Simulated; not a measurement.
# Band gap of As2S3 (layers cut from the bulk crystal) from density functionals to GW

Which level of theory is worth its cost for the gap of As2S3 (layers cut from the bulk crystal)?

Main program and level: unnamed code; density functionals, hybrids and G0W0, plane waves, PAW.

### Step 1. Starting point

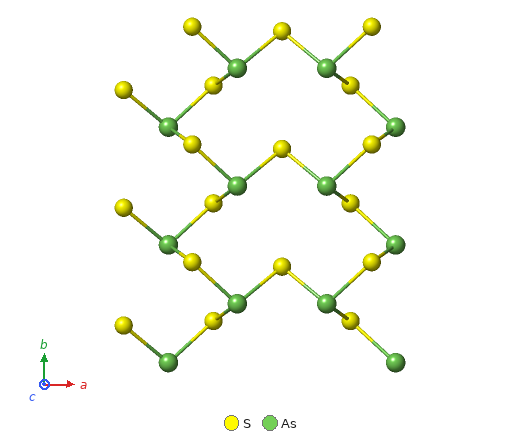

The cell as given, from above (sulfur yellow, arsenic green). 1×3×1 cells are drawn.

The cell holds 10 atoms: 6 S and 4 As. Its edges and angles: a = 11.400 Å, b = 4.238 Å, c = 28.500 Å, α = 90.0°, β = 90.0°, γ = 90.0°. It derives from As2S3. Vacuum lies along c.

The structure was relaxed with PBE-D3(BJ). The runs that relaxed it are not among those shown. The Coulomb interaction is cut off across the vacuum.

### Step 2. PBE on the 2×4×1 mesh

The cheap functional maps the bands first; the places of the edges decide which points the dearer methods must see.

This step: DFT, PBE, plane waves, PAW; PAW set soft_1.

Contents of input.yaml:

```yaml
crystal:
  lattice:
    - [11.3996510795, -0.0691306813, 0.0]
    - [0.0245400751, 4.2379591174, 0.0]
    - [0.0, 0.0, 28.5]
  atoms:
    - { symbol: S, position: [0.841108128, 0.4887021618, 0.4532245539] }
    - { symbol: S, position: [0.4079922108, 0.4887692093, 0.4531741895] }
    - { symbol: As, position: [0.9832958813, 0.1356161362, 0.4763488032] }
    - { symbol: As, position: [0.2657356558, 0.1356790648, 0.4763137362] }
    - { symbol: S, position: [0.624558124, 0.9506034279, 0.4891016343] }
    - { symbol: S, position: [0.124558124, 0.4506034279, 0.5108983657] }
    - { symbol: As, position: [0.7657356558, 0.6356790648, 0.5236862638] }
    - { symbol: As, position: [0.4832958813, 0.6356161362, 0.5236511968] }
    - { symbol: S, position: [0.9079922108, 0.9887692093, 0.5468258105] }
    - { symbol: S, position: [0.341108128, 0.9887021618, 0.5467754461] }
  periodic: [true, true, false]
kpoints:
  mp_grid: { grid: [2, 4, 1] }
  band_path:
    path: [[0, 0, 0], [0.5, 0, 0], [0.5, 0.5, 0], [0, 0.5, 0], [0, 0, 0]]
    npoints: 10
hamiltonian:
  xc: pbe
  pseudopotentials: { kind: paw, paw: { folder: soft_1 } }
scf:
  occupations: { method: fermi_dirac, width: 0.02 }
  n_extra_bands: 7
output:
  eigenvalues: true
  write_density: true
  write_potential: true
  elf: true
  volumetric_format: npy
```

Launch:

```console
> dft run input.yaml --threads 8 --pin off --max-ram 17510MiB --backend cpu --events-out ev --progress --plain --runs-dir out
```

Numbers of over 12 decimals in the logs are rounded to 6 here.

Output:

```text
scf.n_extra_bands = 7 over 48 filled bands (N_el = 96.0): the run solves 55 bands
Engine: dft, x86_64-unknown-linux-gnu
Pseudopotentials: kind: paw
Pseudopotential: S, paw, valence charge 6, recommended cutoff 420 eV (normal), soft_1/S.paw
Pseudopotential: As, paw, valence charge 15, recommended cutoff 420 eV (normal), soft_1/As.paw
Functional definition: PBE
  parameter kappa = 0.804
  parameter beta = 0.066725
  exchange = pbe_x(kappa = kappa, mu = beta*pi^2/3)
  correlation = pbe_c(beta = beta)
Crystal: 10 atoms, lattice volume = 1376.919 Å³
Basis set: ecut = 420 eV, 26895 PW (Γ)
Bands: 55, of which v1, the nominal top of the filled ones, is band 48 counted from 1 (47 counted from 0)
Symmetry: 2 space group operations
Space group: Pc (ITA 7), of the structure as read, at distance tolerance 1.1e-4 Å
k-points: 6 of 8 (time reversal used)
Non-local potential: S, projectors of the file, l = 0: 2, l = 1: 2, l = 2: 1
Non-local potential: As, projectors of the file, l = 0: 2, l = 1: 2, l = 2: 3, l = 3: 1
PAW form: soft (Blöchl's): semilocal exchange-correlation on the pseudo side does not see the compensation charge
PAW one-centre angular grid: S, 110 points (default); XC on 64 Gauss nodes
PAW one-centre angular grid: As, 590 points (default); XC on 64 Gauss nodes
Initial density: superposition of atomic densities (neutral atoms: chi_scale 0, normalization atom)
Initial wavefunctions: pseudopotential atomic-orbital guess
Functional: x = pbe(κ = 0.804, μ = 0.219515), c = pbe(β = 0.066725)
SCF iter   1: F=—  HF=-24839.567168 eV  |F-HF|=—  |Δ(HF+E_count)|=         —  Δρ=1.68e-2  dr2=5.61e0  ethr=3.10e-3  ⟨swp⟩=11.0  Hψ=1734  notcnv=0
preconditioner: auto → Resta (q_TF=auto, 1.750 Å⁻¹)  ε∞=1.7  [insulator: Δε(μ)=2.569 eV  Ē_g=8.941 eV  σ=0.020 eV  W_gap=1.00  n_scr=126 (ndim 8)  ℏωp=7.5 eV  f_vac=0.784  D(μ)=0.00/eV (n_scr^D=0)  ε∞_Penn≈1.7  vacuum switching on, ρ_ref=5.8e-3 e/Å³]
SCF iter   2: F=—  HF=-24838.385124 eV  |F-HF|=—  |Δ(HF+E_count)|=    1.18e0  Δρ=8.14e-3  dr2=1.02e0  ethr=3.10e-3  ⟨swp⟩=3.8  Hψ=626  notcnv=0  defer=10
SCF iter   3: F=—  HF=-24838.197089 eV  |F-HF|=—  |Δ(HF+E_count)|=   1.88e-1  Δρ=4.07e-3  dr2=1.65e-1  ethr=1.06e-3  ⟨swp⟩=3.7  Hψ=642  notcnv=0  defer=10
SCF iter   4: F=—  HF=-24838.183082 eV  |F-HF|=—  |Δ(HF+E_count)|=   1.40e-2  Δρ=1.25e-3  dr2=1.55e-2  ethr=1.71e-4  ⟨swp⟩=3.0  Hψ=567  notcnv=0  defer=10
SCF iter   5: F=—  HF=-24838.183206 eV  |F-HF|=—  |Δ(HF+E_count)|=   1.24e-4  Δρ=2.72e-4  dr2=1.64e-3  ethr=1.61e-5  ⟨swp⟩=3.0  Hψ=661  notcnv=0  defer=10
SCF iter   6: F=—  HF=-24838.182984 eV  |F-HF|=—  |Δ(HF+E_count)|=   2.22e-4  Δρ=8.34e-5  dr2=6.71e-5  ethr=1.71e-6  ⟨swp⟩=2.5  Hψ=497  notcnv=0  defer=10
SCF iter   7: F=—  HF=-24838.183054 eV  |F-HF|=—  |Δ(HF+E_count)|=   7.00e-5  Δρ=2.88e-5  dr2=7.99e-6  ethr=6.99e-8  ⟨swp⟩=2.7  Hψ=649  notcnv=0  defer=10
SCF iter   8: F=—  HF=-24838.183053 eV  |F-HF|=—  |Δ(HF+E_count)|=   6.79e-7  Δρ=5.83e-6  dr2=4.77e-7  ethr=8.32e-9  ⟨swp⟩=3.0  Hψ=701  notcnv=0  defer=10
SCF iter   9: F=-24838.183054 eV  HF=-24838.183054 eV  |F-HF|=4.74e-8  |Δ(HF+E_count)|=   9.03e-8  Δρ=1.89e-6  dr2=8.53e-8  ethr=1.04e-10  ⟨swp⟩=15.8  Hψ=1468  notcnv=0
SCF 1 converged in 9 iterations: F = -24838.183054 eV  dr2 = 8.53e-8
[...]
NSCF: frozen V_eff on 41 k-points
WARN: The output density's exchange-correlation potential varies sharply where the density is thin. Do not read a vacuum level from v_tot or v_xc, or from such a field of the output density. On a cell that repeats whose density bears no net charge and no dipole along the vacuum's axis use v_es (v_loc + v_h of the components); under efield.dipole_correction with no amplitude use v_es + v_field, which holds any externa [...]
SCF converged after 9 iterations
Free energy (F): -24838.183054 eV
Harris-Foulkes:  -24838.183054 eV  (|F-HF|=4.74e-8)
Internal energy: -24838.183054 eV  (E = F + TS)
E sigma→0 (E₀):  -24838.183054 eV
Fermi energy:    -4.786590 eV
--- Per-component energies (eV) ---
  E_band       = -2286.966780
  E_kinetic    = 1010.214212
  E_local      = -113668.395720  (includes V_loc(G=0)·N_el)
  E_nonlocal   = -1360.288883
  E_hartree    = 56511.689288
  E_xc         = -808.113523
  E_vxc        = -781.396714  (∫ρ·V_xc dr)
  E_paw        = -11706.540691  (= ΣΔE_a)
  E_vpaw       = -510.495990  (= ΣTr[D̂ρ^β])
  E_aug_tail   = -0.000028  (compensation charges beyond the density's cutoff)
  E_ewald      = 45183.252292
  E_smearing   = -0.000000  (= −TS)
  E_closure    = 0.000000  (closes the sum)
  Σ components = -24838.183054   (vs F -24838.183054, Δ=0.00e0)
--- Band table (eV; the first three rows and the last of 6) ---
  k-point 0: bands = [... 44 lower, -6.4092, -6.3127, -6.1729, -6.0495, -3.7771, -3.2879, -3.0576, -3.0403, ... 3 higher]
  k-point 1: bands = [... 44 lower, -6.3610, -6.2815, -6.2497, -5.8109, -3.4470, -3.3352, -2.7530, -2.5714, ... 3 higher]
  k-point 2: bands = [... 44 lower, -6.4349, -6.4349, -6.2849, -6.2849, -2.8499, -2.8499, -1.9895, -1.9895, ... 3 higher]
  k-point 5: bands = [... 44 lower, -6.3596, -6.3592, -5.8713, -5.8688, -2.8786, -2.8773, -2.4055, -2.4054, ... 3 higher]
```

Run time: 24 s. Hardware: 8 threads of AMD EPYC 7B13 (Zen 3), shared host; peak memory 4.4 GiB; 3 min of CPU time.

Reading the cycles: dr2 is the Hartree energy of the density residual (eV), the measure of convergence; HF is the Harris–Foulkes estimate of the energy, which meets the free energy F at convergence.

This step gave:

```yaml
filled_bands: 48
gap: 2.034 eV
valence_top_at: k = (0.000, 0.250, 0.000)
conduction_bottom_at: Γ
least_direct_gap: 2.272 eV
cell_height: 28.50 Å
thickness_between_outer_atoms: 2.669 Å
ionisation_potential_top_face: 5.811 eV
electron_affinity_top_face: 3.777 eV
```

The gap is indirect, with the least direct gap 0.24 eV higher.

### Step 3. PBE+SOC on the 2×4×1 mesh

Spin-orbit coupling can split or shift the edges; a non-collinear run measures by how much.

This step: DFT, PBE with spin-orbit coupling, plane waves, PAW; PAW set soft_1.

input.yaml, as its differences from that of step 2:

```diff
@@ -20,15 +20,19 @@
   band_path:
-    path: [[0, 0, 0], [0.5, 0, 0], [0.5, 0.5, 0], [0, 0.5, 0], [0, 0, 0]]
-    npoints: 10
+    path:
+      - [0.0, 0.0, 0.0]
+      - [0.5, 0.0, 0.0]
+      - [0.5, 0.5, 0.0]
+      - [0.0, 0.5, 0.0]
+      - [0.0, 0.25, 0.0]
+    npoints: 1
 hamiltonian:
   xc: pbe
-  pseudopotentials: { kind: paw, paw: { folder: soft_1 } }
+  pseudopotentials: { kind: paw_fr, paw: { folder: soft_1 } }
 scf:
-  occupations: { method: fermi_dirac, width: 0.02 }
-  n_extra_bands: 7
+  occupations: { method: fixed }
+  n_extra_bands: 14
+magnetization:
+  noncollinear: true
+  spin_orbit: true
 output:
   eigenvalues: true
-  write_density: true
-  write_potential: true
-  elf: true
-  volumetric_format: npy
```

Output:

```text
[...]
non-collinear run that drives no moment, with spin-orbit: no starting moment large enough to seed its density (crystal.atoms[].spin), no starting occupations that ask for one, no magnetisation constraint and no magnetic field, so the semilocal B_xc is pinned to zero
Crystal: 10 atoms, lattice volume = 1376.919 Å³
Basis set: ecut = 420 eV, 26895 PW (Γ)
Bands: 110, of which v1, the nominal top of the filled ones, is band 96 counted from 1 (95 counted from 0)
Symmetry: 2 space group operations + 2 with time reversal
[...]
k-points: 6 of 8 (time reversal used)
Projection manifold: j_resolved (fully-relativistic pseudo-atomic orbitals)
[...]
site 5: m = (+0.0000, +0.0000, +0.0000) μB, |m| = 0.0000 μB  (R = 0.95 Å)
  site 6: m = (+0.0000, +0.0000, +0.0000) μB, |m| = 0.0000 μB  (R = 0.94 Å)
  site 7: m = (+0.0000, +0.0000, +0.0000) μB, |m| = 0.0000 μB  (R = 0.94 Å)
  site 8: m = (+0.0000, +0.0000, +0.0000) μB, |m| = 0.0000 μB  (R = 0.94 Å)
  site 9: m = (+0.0000, +0.0000, +0.0000) μB, |m| = 0.0000 μB  (R = 0.94 Å)
Free energy (F): -24838.718713 eV
[...]
Internal energy: -24838.718713 eV  (E = F + TS)
E sigma→0 (E₀):  -24838.718713 eV
Fermi energy:    -5.810077 eV
[...]
--- Band table (eV; the first three rows and the last of 6) ---
  k-point 0: bands = [... 92 lower, -6.1697, -6.1697, -6.0462, -6.0462, -3.7805, -3.7805, -3.3040, -3.3040, ... 10 higher]
  k-point 1: bands = [... 92 lower, -6.2469, -6.2464, -5.8101, -5.8101, -3.4587, -3.4586, -3.3286, -3.3286, ... 10 higher]
  k-point 2: bands = [... 92 lower, -6.2835, -6.2835, -6.2833, -6.2833, -2.8543, -2.8543, -2.8542, -2.8542, ... 10 higher]
  k-point 5: bands = [... 92 lower, -5.8805, -5.8805, -5.8595, -5.8595, -2.9188, -2.9188, -2.8459, -2.8459, ... 10 higher]
[key lines of the parts left out:]
SCF converged after 10 iterations
Magnetization: |M| = 0.0000 μB,  M = (+0.0000, +0.0000, +0.0000) μB
```

The job ended after 73 s (8 threads; peak memory 12 GiB).

This step gave:

- gap: 2.030 eV
- valence top at: k = (0.000, 0.250, 0.000)
- conduction bottom at: Γ
- least direct gap: 2.266 eV
- cell height: 28.50 Å
- thickness between outer atoms: 2.669 Å
- ionisation potential (top face): 5.810 eV
- electron affinity (top face): 3.780 eV

The gap is that of PBE.

### Step 4. HSE06 on the 2×4×1 mesh

HSE06 mixes in a quarter of exact exchange at short range. Exchange couples all pairs of k points, which makes a full band path dear, so levels are read on the mesh and at chosen points.

This step: DFT, HSE06, plane waves, PAW; PAW set soft_1.

input.yaml, as its differences from that of step 3:

```diff
@@ -28,11 +28,12 @@
 hamiltonian:
-  xc: pbe
-  pseudopotentials: { kind: paw_fr, paw: { folder: soft_1 } }
+  xc: hse06
+  pseudopotentials: { kind: paw, paw: { folder: soft_1 } }
 scf:
   occupations: { method: fixed }
-  n_extra_bands: 14
-magnetization:
-  noncollinear: true
-  spin_orbit: true
+  n_extra_bands: 7
 output:
   eigenvalues: true
+  write_density: true
+  write_potential: true
+  elf: true
+  volumetric_format: npy
```

Output:

```text
[...]
davidson cushion auto → on  (no smearing: the cushion is to keep the highest requested band from converging to the state above it; pin scf.eigensolver.cushion to override)
Crystal: 10 atoms, lattice volume = 1376.919 Å³
Basis set: ecut = 420 eV, 26895 PW (Γ)
Bands: 55, of which v1, the nominal top of the filled ones, is band 48 counted from 1 (47 counted from 0)
Symmetry: 2 space group operations
[...]
k-points: 6 of 8 (time reversal used)
[...]
k-point 0: bands = [... 44 lower, -7.1717, -6.9110, -6.8830, -6.6691, -3.4688, -3.0085, -2.7262, -2.7073, ... 3 higher]
  k-point 1: bands = [... 44 lower, -7.0244, -7.0207, -6.9011, -6.4120, -3.1059, -2.9927, -2.3748, -2.1704, ... 3 higher]
  k-point 2: bands = [... 44 lower, -7.0997, -7.0997, -6.9361, -6.9361, -2.4747, -2.4747, -1.5961, -1.5961, ... 3 higher]
  k-point 5: bands = [... 44 lower, -7.0102, -7.0099, -6.4914, -6.4885, -2.4875, -2.4862, -2.0071, -2.0069, ... 3 higher]
  the weakly bound empty levels are not read free of the cell's end (exact_exchange)
[key lines of the parts left out:]
Free energy (F): -24845.460154 eV
Fermi energy:    -6.411980 eV
```

Wall time 3.7 min (8 threads); peak memory 3.8 GiB.

This step gave:

* gap: 2.943 eV
* valence top at: k = (0.000, 0.250, 0.000)
* conduction bottom at: Γ
* least direct gap: 3.200 eV
* ionisation potential (top face): 6.412 eV
* electron affinity (top face): 3.469 eV

The gap stands +0.91 eV against PBE.

### Step 5. G0W0@PBE, 2×4×1 mesh, 1105 empty bands, screening to 50 eV, PAW set soft_1 files

Now the one-shot GW correction: screening in the RPA, then the self-energy of the levels asked for. This step takes PAW set soft_1 files.

This step: G0W0 on PBE, plane waves, PAW; PAW set soft_1.

input.yaml, as its differences from that of step 4:

```diff
@@ -19,12 +19,4 @@
   mp_grid: { grid: [2, 4, 1] }
-  band_path:
-    path:
-      - [0.0, 0.0, 0.0]
-      - [0.5, 0.0, 0.0]
-      - [0.5, 0.5, 0.0]
-      - [0.0, 0.5, 0.0]
-      - [0.0, 0.25, 0.0]
-    npoints: 1
 hamiltonian:
-  xc: hse06
+  xc: pbe
   pseudopotentials: { kind: paw, paw: { folder: soft_1 } }
@@ -32,8 +24,8 @@
   occupations: { method: fixed }
-  n_extra_bands: 7
-output:
-  eigenvalues: true
-  write_density: true
-  write_potential: true
-  elf: true
-  volumetric_format: npy
+  convergence: { dr2_threshold: 1.0e-10 }
+gw:
+  n_empty_bands: 1105
+  ecut_chi: 50.0
+  qp_bands: [v3, c3]
+  qp_kpoints: band_edges
+  screening: { model: contour_deformation }
```

Output:

```text
[...]
Crystal: 10 atoms, lattice volume = 1376.919 Å³
Basis set: ecut = 420 eV, 26895 PW (Γ)
Bands: 58, of which v1, the nominal top of the filled ones, is band 48 counted from 1 (47 counted from 0)
Symmetry: 2 space group operations
[...]
k-points: 6 of 8 (time reversal used)
[...]
5    47     -5.8714   -17.7351     1.9991   -15.2215  0.7340    -6.3928    -6.3860  root *
     5    48     -5.8688   -17.7359     1.9979   -15.2240  0.7340    -6.3896    -6.3828  root *
     5    49     -2.8786   -10.0753    -3.3341   -14.4810  0.7556    -1.7749    -1.8071  root *
     5    50     -2.8773   -10.0757    -3.3343   -14.4817  0.7556    -1.7735    -1.8056  root *
     5    51     -2.4056    -8.4064    -3.4235   -12.8059  0.7499    -1.3973    -1.4296  root *
[key lines of the parts left out:]
SCF converged after 13 iterations
Free energy (F): -24838.183054 eV
Fermi energy:    -5.810982 eV
```

Elapsed: 17 min, on 8 threads; peak memory 12 GiB; 2.1 h of CPU time.

This step gave:

```yaml
bands_summed: 1153
plane_waves_in_the_screening_matrix: 1117
g0w0_gap_on_the_mesh: 3.424 eV
k_of_the_valence_top: 0, 0.25, 0
k_of_the_conduction_bottom: 0, 0, 0
starting_gap_on_the_mesh: 2.034 eV
least_direct_g0w0_gap_on_the_computed_points: 3.733 eV
```

The gap on the mesh goes from 2.03 eV to 3.42 eV, a correction of +1.39 eV. Between the two edge states, bare exchange in place of the xc potential would open the gap by 6.35 eV, and correlation takes back 4.96 eV.

### Step 6. Gap and cost by level

Times are wall times on 8 threads of AMD EPYC 7B13 (Zen 3), shared host, good to a factor of about two. G0W0 rows are gaps on the mesh, lowered by the amount that the mesh misses the start's edges, a rough step that assumes the same correction there, and left as they are where G0W0 moved an edge. Each GW time includes its own self-consistent start, and the row with a band path holds that path's cost.

| level | mesh | empty bands, cutoff | gap (eV) | least direct gap (eV) | time |
| --- | --- | --- | --- | --- | --- |
| PBE | 2×4×1 | - | 2.03 | 2.27 | 24 s |
| PBE+SOC | 2×4×1 | - | 2.03 | 2.27 | 73 s |
| HSE06 | 2×4×1 | - | 2.94 | 3.20 | 3.7 min |
| G0W0@PBE | 2×4×1 | 1105, 50 eV | 3.42 | - | 17 min |

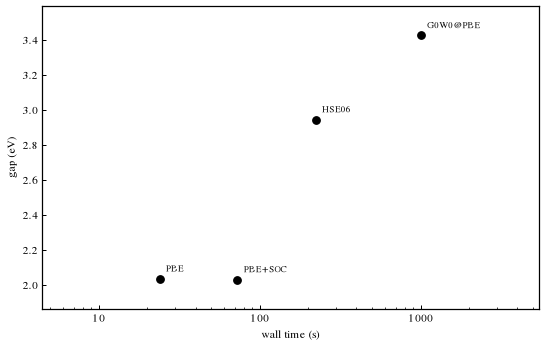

Gap against wall time for each level.

### Step 7. Summary of results

```
PBE              : 2.03 eV
PBE+SOC          : 2.03 eV
HSE06            : 2.94 eV
G0W0@PBE         : 3.42 eV (1153 bands)
how G0W0 is read : gap on the mesh, lowered by the amount that the mesh misses the start's edges, a rough step that assumes the same correction there
known limits     : not at the basis limit; coarse mesh for a sheet; no spin-orbit coupling
```

**Reading.** No functional comes within 0.25 eV of G0W0@PBE. Of the functionals, HSE06 lies nearest G0W0@PBE (−0.48 eV), at 0.22 times its time. Spin-orbit coupling changes the PBE gap by −0.004 eV; only rows marked SOC hold it. Bands and cutoff are finite, so the gap is not at the basis limit. The miss can reach some tenths of an eV and take either sign; the mesh is an error of its own. The mesh in the plane is coarse for a sheet; gap and any exciton binding can still move on denser ones.

[Paths, hosts, dates, memory and timing lines, banners, echoed tables and standing remarks are left out of the program output.]

[Logs are printed without paths, hosts, clocks, repeated set-up lines and the standing remarks that a program may print on its own settings, such as how far it seeks lower states.]

[Runs of the session that timed out or met a known fault of the program may be left out.]

[Cells called generated may have been cut or substituted from an entry of the Crystallography Open Database or the Materials Project.]

[Hosts, paths, dates, database ids (printed as entryN), source tags and the programs' standing remarks are cut or masked in the printed files.]
